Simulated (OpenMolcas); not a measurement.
**B86PBE/ANO-R2 (DKH8) run of SiH2F2 (SMILES F[SiH2]F)**

Aim: the vertical ionisation energy of SiH2F2 at B86PBE/ANO-R2 (DKH8), from 2 runs. 

Program for the calculation: OpenMolcas 26.06.

## (1) The molecule

The species is SiH2F2 (5 atoms), meant as a singlet with charge 0. As SMILES, `F[SiH2]F`. The shape is that of a GFN2-xTB optimisation.

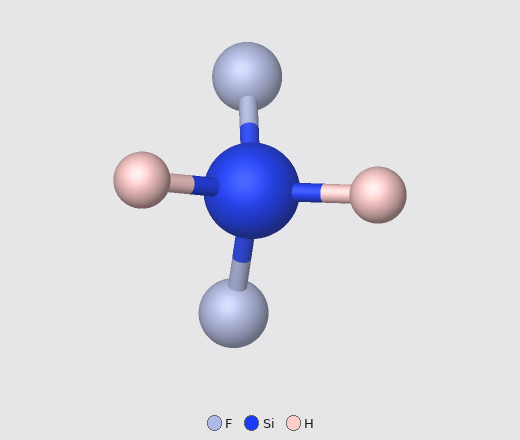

The structure, seen from a chosen angle (fluorine light blue, silicon blue, hydrogen pink).

## (2) Energy and forces at B86PBE/ANO-R2 (DKH8)

Input file coord.xyz:

```xyz
5

F     -1.046560     0.523250     0.981220
Si    -0.010700    -0.001170    -0.111060
F      1.215730    -0.505410     0.773130
H     -0.593670    -1.150140    -0.760570
H      0.435200     1.133470    -0.882720
```

Input file job.input:

```
&GATEWAY
 Coord=coord.xyz
 Basis=ANO-R2
 Group=NoSym

&SEWARD
 Relativistic=R08O02
 Expert

&SCF
 KSDFT=B86PBE
 PrOrbitals=0

&ALASKA
```

The run is started by

```bash
export MOLCAS_MEM=1860
pymolcas job.input > job.log
```

What it wrote:

```text
--- Start Module: gateway ---

                                              &GATEWAY

                       available to each process: 1.9 GB of memory, 1 thread

++    Symmetry information:
      ---------------------

                    Character Table for C1

                             E
                    a        1  x, y, xy, Rz, z, xz, Ry, yz, Rx, I
--

++    Basis set information:
      ----------------------

      Basis set label: F.ANO-R...4S4P2D1F.

      Electronic valence basis set:
      ------------------
      Associated Effective Charge   9.000000 au
      Associated Actual Charge      9.000000 au
      Nuclear Model: Finite nucleus - Gaussian distribution
        Gaussian exponent, Xi/bohr**(-2):  5.35469E+08

      Shell  nPrim  nBasis  Cartesian Spherical Contaminant
         s      13       4        X
         p       8       4        X
         d       4       2                 X
         f       3       1                 X

      Basis set label: SI.ANO-R...5S4P3D1F.

      Electronic valence basis set:
      ------------------
      Associated Effective Charge  14.000000 au
      Associated Actual Charge     14.000000 au
      Nuclear Model: Finite nucleus - Gaussian distribution
        Gaussian exponent, Xi/bohr**(-2):  4.34677E+08

      Shell  nPrim  nBasis  Cartesian Spherical Contaminant
         s      16       5        X
         p      11       4        X
         d       7       3                 X
         f       5       1                 X

      Basis set label: F.ANO-R...4S4P2D1F.

      Electronic valence basis set:
      ------------------
      Associated Effective Charge   9.000000 au
      Associated Actual Charge      9.000000 au
      Nuclear Model: Finite nucleus - Gaussian distribution
        Gaussian exponent, Xi/bohr**(-2):  5.35469E+08

      Shell  nPrim  nBasis  Cartesian Spherical Contaminant
         s      13       4        X
         p       8       4        X
         d       4       2                 X
         f       3       1                 X

      Basis set label: H.ANO-R...3S2P1D.

      Electronic valence basis set:
      ------------------
      Associated Effective Charge   1.000000 au
      Associated Actual Charge      1.000000 au
      Nuclear Model: Finite nucleus - Gaussian distribution
        Gaussian exponent, Xi/bohr**(-2):  2.12482E+09

      Shell  nPrim  nBasis  Cartesian Spherical Contaminant
         s       7       3        X
         p       4       2        X
         d       2       1                 X
--

++    Molecular structure info:
      -------------------------

                    ************************************************
                    **** Cartesian Coordinates / bohr, angstrom ****
                    ************************************************

     Center  Label                x              y              z                     x              y              z
        1      F1              -1.977712       0.988799       1.854237             -1.046560       0.523250       0.981220
        2      SI2             -0.020220      -0.002211      -0.209873             -0.010700      -0.001170      -0.111060
        3      F3               2.297397      -0.955086       1.461004              1.215730      -0.505410       0.773130
        4      H4              -1.121874      -2.173450      -1.437269             -0.593670      -1.150140      -0.760570
        5      H5               0.822409       2.141948      -1.668099              0.435200       1.133470      -0.882720

                    ***************************************
                    *    InterNuclear Distances / bohr    *
                    ***************************************

               1 F1            2 SI2           3 F3            4 H4            5 H5
    1 F1       0.000000
    2 SI2      3.012379        0.000000
    3 F3       4.712736        3.011835        0.000000
    4 H4       4.643952        2.726613        4.644976        0.000000
    5 H5       4.645135        2.726511        4.643113        4.738794        0.000000

                    *******************************************
                    *    InterNuclear Distances / angstrom    *
                    *******************************************

               1 F1            2 SI2           3 F3            4 H4            5 H5
    1 F1       0.000000
    2 SI2      1.594082        0.000000
    3 F3       2.493872        1.593794        0.000000
    4 H4       2.457473        1.442862        2.458016        0.000000
    5 H5       2.458100        1.442808        2.457029        2.507662        0.000000

                    **************************************
                    *    Valence Bond Angles / degree    *
                    **************************************
                          Atom centers                 Phi
                      4 H4       2 SI2      5 H5       120.69
--

            Nuclear Potential Energy            119.08165741 au

--- Stop Module: gateway /rc=_RC_ALL_IS_WELL_ ---

--- Start Module: seward ---

                                              &SEWARD

                       available to each process: 1.9 GB of memory, 1 thread

 ###############################################################################
 ###    WARNING:  EXPERT option is ON!                                       ###
 ###############################################################################
               SEWARD will generate:
                  Multipole Moment integrals up to order  2
                  Kinetic Energy integrals
                  Nuclear Attraction integrals (finite nuclei - Gaussian type)
                  One-Electron Hamiltonian integrals
                  Velocity integrals
                  Relativistic Douglas-Kroll-Hess integrals:
                    - Parametrization         : OPT
                    - DKH order of Hamiltonian: 8
                    - DKH order of Properties : 2
                         - multipole moment operators
                         - electric potential operators
                         - contact operators
                  Orbital angular momentum around (  0.0766   0.0080   0.7940 )
                  Velocity quadrupole around (  0.0766   0.0080   0.7940 )
                  Atomic mean-field integrals
                  Two-Electron Repulsion integrals

                   Integrals are discarded if absolute value <: 1.00E-14
                   Integral cutoff threshold is set to       <: 1.00E-16

            Nuclear Potential Energy            119.08165741 au

      Basis set specifications :
      Symmetry species         a
      Basis functions          133

--- Stop Module: seward /rc=_RC_ALL_IS_WELL_ ---
--- Module seward spent 23 seconds ---

--- Start Module: scf ---

                                                &SCF

                       available to each process: 1.9 GB of memory, 1 thread

 ###############################################################################
 ###     Minimized-density-differences option turned off!                    ###
 ###############################################################################
++    Input section:
      --------------

      Header of the integral files:

      Cartesian coordinates in angstrom:
      -----------------------------------------------------
      No.  Label        X            Y            Z
      -----------------------------------------------------
       1   F1        -1.04656000   0.52325000   0.98122000
       2   SI2       -0.01070000  -0.00117000  -0.11106000
       3   F3         1.21573000  -0.50541000   0.77313000
       4   H4        -0.59367000  -1.15014000  -0.76057000
       5   H5         0.43520000   1.13347000  -0.88272000
      -----------------------------------------------------
      Nuclear repulsion energy =  119.08165741
--

++    Orbital specifications:
      -----------------------

      Symmetry species               1
                                     a
      Frozen orbitals                0
      Occupied orbitals             17
      Secondary orbitals           116
      Deleted orbitals               0
      Total number of orbitals     133
      Number of basis functions    133
--

      Molecular charge                           0.000

      Numerical integration parameters
      --------------------------------
      Radial quadrature type:                         MHL
      Size of radial grid:                            75
      Lebedev angular grid:                           29
      Angular grid pruned with the crowding factor:  3.00E+00
                                 and fading factor:  6.00E+00
      Screening threshold for integral computation:   1.00E-11
      Radial quadrature accuracy:                     1.00E-25
      Maximum batch size:                             128
      AO values are stored on disk
      The same grid will be used for all iterations.

      DFT functional specifications
      -----------------------------
      Using Libxc version: 6.2.2
      Please cite the following reference:
      S. Lehtola, C. Steigemann, M. J.T. Oliveira, and M. A.L. Marques.,  SoftwareX 7, 1–5 (2018) doi:10.1016/j.softx.2017.11.002

      * Becke 86
      * Perdew, Burke & Ernzerhof
        - J. P. Perdew, K. Burke, and M. Ernzerhof.,  Phys. Rev. Lett. 77, 3865 (1996) doi:10.1103/PhysRevLett.77.3865
        - J. P. Perdew, K. Burke, and M. Ernzerhof.,  Phys. Rev. Lett. 78, 1396 (1997) doi:10.1103/PhysRevLett.78.1396

++    Optimization specifications:
      ----------------------------

      SCF Algorithm: Conventional
      D(i)-D(i-1) density differences are used
      Number of density matrices in core                 5
      Maximum number of NDDO SCF iterations            400
      Maximum number of HF SCF iterations              400
      Threshold for SCF energy change             1.00E-09
      Threshold for density matrix                1.00E-04
      Threshold for Fock matrix                   1.50E-04
      Threshold for linear dependence             1.00E-09
      Threshold at which DIIS is turned on        1.50E-01
      Maximum depth in the DIIS procedure                5
      Maximum depth in the BFGS Hessian update          30
      Threshold at which QNR/C2DIIS is turned on  7.50E-02
      Threshold for Norm(delta) (QNR/C2DIIS)      1.00E-03
      All orbitals punched on: SCFORB
--

      Input vectors read from INPORB
      Orbital file label: *Guess orbitals

++ Convergence information
                                   B86PBE     iterations: Energy and convergence statistics

Iter     Tot. B86PBE     One-elec.       Two-elec.     Energy      Max Dij or  Max Fij      DNorm      TNorm      AccCon     Time
         Energy          Energy          Energy        Change      Delta Norm                                                in Sec.
   1  -490.950686629  -960.382728947   350.350384907   0.00E+00    4.85E-01*   1.50E-01*    8.12E+00   1.89E+02   None         2.
   2  -490.302827865  -957.774143315   348.389658039   6.48E-01*   1.21E-01*   8.68E-02*    3.36E+00   1.90E+02   EDIIS        1.
   3  -491.345580778  -964.645722519   354.218484330  -1.04E+00*   8.38E-02*   2.77E-02*    1.21E+00   1.91E+02   c2DIIS       1.
   4  -491.346869638  -959.862728155   349.434201106  -1.29E-03*   4.88E-03*   1.43E-02*    9.43E-01   1.90E+02   c2DIIS       1.
   5  -491.364953747  -962.393206623   351.946595465  -1.81E-02*   3.62E-03*   3.04E-03*    5.03E-02   1.90E+02   QNRc2DIIS    1.
   6  -491.364966421  -962.356651828   351.910027996  -1.27E-05*   1.87E-03*   1.69E-03*    1.92E-02   1.90E+02   QNRc2DIIS    1.
   7  -491.364974223  -962.347445763   351.900814130  -7.80E-06*   6.30E-04    3.52E-04*    8.58E-03   1.90E+02   QNRc2DIIS    1.
   8  -491.364976212  -962.364112078   351.917478456  -1.99E-06*   6.29E-05    2.68E-05     2.57E-03   1.90E+02   QNRc2DIIS    1.
   9  -491.364976219  -962.363603592   351.916969962  -7.17E-09*   1.93E-05    6.90E-06     3.33E-04   1.90E+02   QNRc2DIIS    1.
  10  -491.364976219  -962.363670481   351.917036851  -5.51E-10    8.93E-06    4.92E-06     8.52E-05   1.90E+02   QNRc2DIIS    1.

       Convergence after  10 Iterations
--

 *****************************************************************************************************************************
 *                                             SCF/KS-DFT Program, Final results                                             *
 *                                                       Final Results                                                       *
 *****************************************************************************************************************************

::    Total KS-DFT energy                            -491.3649762195
      One-electron energy                            -962.3636704813
      Two-electron energy                             351.9170368513
      Nuclear repulsion energy                        119.0816574106
      Kinetic energy (interpolated)                   494.5616567806
      Virial theorem                                    0.9935363356
      Total spin, S(S+1)                                0.0000000000
      Total spin, S                                     0.0000000000
      Max non-diagonal density matrix element           0.0000060603
      Max non-diagonal Fock matrix element              0.0000032167

      No orbitals printed

++    Molecular charges:
      ------------------

      Mulliken charges per centre
      ---------------------------

                F1      SI2     F3      H4      H5
      Total    9.2506 13.3370  9.2505  1.0810  1.0810

      N-E     -0.2506  0.6630 -0.2505 -0.0810 -0.0810

      Total electronic charge=   34.000000

      Total            charge=   -0.000000
--

++    Static properties:
      ------------------

      LoProp Charges per center

                   F1       SI2      F3       H4       H5
      Nuclear      9.0000  14.0000   9.0000   1.0000   1.0000
      Electronic  -9.4164 -13.0526  -9.4163  -1.0573  -1.0573

      Total       -0.4164   0.9474  -0.4163  -0.0573  -0.0573
--

++    Natural Bond Order analysis
      ---------------------------
      Based on LoProp computed density
      -------------------------------------------------------------------------------------
      Atom A       Atom B       Bond Order | Atom A       Atom B       Bond Order
        SI2          H4             0.796  |   SI2          H5             0.796
      -------------------------------------------------------------------------------------
      NBO located      3.185 electrons involved in    2 bonds.
      NBO located      1.002 non-bonded electrons on atom F1
      NBO located      1.017 non-bonded electrons on atom F1
      NBO located      0.999 non-bonded electrons on atom SI2
      NBO located      0.982 non-bonded electrons on atom SI2
      NBO located      0.982 non-bonded electrons on atom SI2
      NBO located      0.992 non-bonded electrons on atom SI2
      NBO located      0.984 non-bonded electrons on atom SI2
      NBO located      1.002 non-bonded electrons on atom F3
      NBO located      1.015 non-bonded electrons on atom F3
      The remaining    6.468 electrons are to be considered as diffuse
--

++    Molecular properties:
      ---------------------

      Charge (e):
                      =   -0.0000
      Dipole Moment (debye):
      Origin of the operator (angstrom)=    0.0405    0.0043    0.4202
                   X= -1.7206E-01               Y= -1.8862E-02               Z= -1.7911E+00           Total=  1.7994E+00
      Quadrupole Moment (debye*angstrom):
      Origin of the operator (angstrom)=    0.0405    0.0043    0.4202
                  XX= -2.5373E+01              XY=  1.1106E+00              XZ=  2.4051E-01              YY= -2.3435E+01
                  YZ= -1.0056E-01              ZZ= -2.2793E+01
      In traceless form (debye*angstrom)
                  XX= -2.2587E+00              XY=  1.6660E+00              XZ=  3.6077E-01              YY=  6.4761E-01
                  YZ= -1.5084E-01              ZZ=  1.6111E+00
--

--- Stop Module: scf /rc=_RC_ALL_IS_WELL_ ---
--- Module scf spent 17 seconds ---

--- Start Module: alaska ---

                                              &ALASKA

                       available to each process: 1.9 GB of memory, 1 thread

                     Threshold for contributions to the gradient: 1.000E-07

                    ********************************************
                    * Symmetry Adapted Cartesian Displacements *
                    ********************************************

           Irreducible representation : a
           Basis function(s) of irrep: x, y, xy, Rz, z, xz, Ry, yz, Rx, I

 Basis Label        Type   Center Phase
   1   F1           x         1     1
   2   F1           y         1     1
   3   F1           z         1     1
   4   SI2          x         2     1
   5   SI2          y         2     1
   6   SI2          z         2     1
   7   F3           x         3     1
   8   F3           y         3     1
   9   F3           z         3     1
  10   H4           x         4     1
  11   H4           y         4     1
  12   H4           z         4     1
  13   H5           x         5     1
  14   H5           y         5     1
  15   H5           z         5     1

                     No automatic utilization of translational and rotational invariance of the energy is employed.

 DFT contribution computed for a moving grid.

 Conventional ERI gradients!

 **************************************************
 *              Molecular gradients               *
 **************************************************

  Irreducible representation: a
 ------------------------------------------------------------------------------------------
                              X                       Y                       Z
 ------------------------------------------------------------------------------------------
  F1                1.28782984221925E-02   -6.00760384677468E-03   -3.63375944274402E-03
  SI2              -1.71148721975101E-03   -2.41485021772264E-04   -1.89278967537803E-02
  F3               -1.34737480708189E-02    6.02690744154177E-03   -1.32414337806708E-03
  H4                5.57009493825711E-03    9.98029668614775E-03    1.14071741744914E-02
  H5               -3.26315806981103E-03   -9.75811525911929E-03    1.24786254002385E-02
 ------------------------------------------------------------------------------------------

--- Stop Module: alaska /rc=_RC_ALL_IS_WELL_ ---
--- Module alaska spent 54 seconds ---

.##################.
.# Happy landing! #.
.##################.

    Timing: Wall=95.35 User=90.30 System=5.02
```

Run time: 96 s. Hardware: 1 thread of Arm Neoverse V1, shared host; peak memory 1 GiB.

[end of part 1 of 2]
